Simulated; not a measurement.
# Counting the atoms in a cell of CaZn

CaZn in the orthorhombic space group Cmcm, with a = 4.138 Å, b = 11.094 Å and c = 4.399 Å. The picture shows the structure after relaxing cell and atoms with PBEsol.

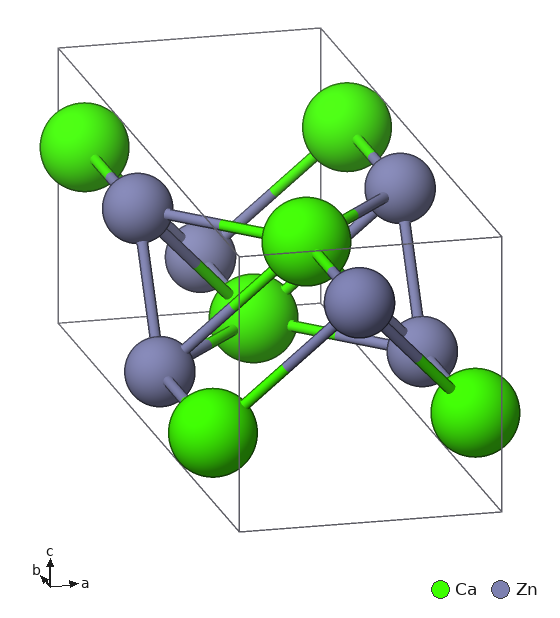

An atom on a face belongs half to this cell, one on an edge a quarter and one at a corner an eighth, since the neighbouring cells share it. That gives:

| element | place | drawn | share of each | atoms |
| --- | --- | --- | --- | --- |
| Ca | on a face | 4 | 1/2 | 2 |
| Ca | inside | 2 | 1 | 2 |
| Zn | on a face | 4 | 1/2 | 2 |
| Zn | inside | 2 | 1 | 2 |

So the cell holds 4 Ca and 4 Zn, which is four formula units of CaZn.

Its volume is 201.95 Å³ and the atoms in it weigh 421.83 u, so the density is 421.83 × 1.6605 / 201.95 = 3.47 g/cm³.

The structure is taken as given: this run doesn't tell whether it is the form that the compound takes at room conditions.

Run time: 29 s on 4 threads of Arm Neoverse V2, shared host (cell relaxation, PBEsol, CaZn, 4 atoms, k-mesh 10×10×9, cutoff 420 eV).
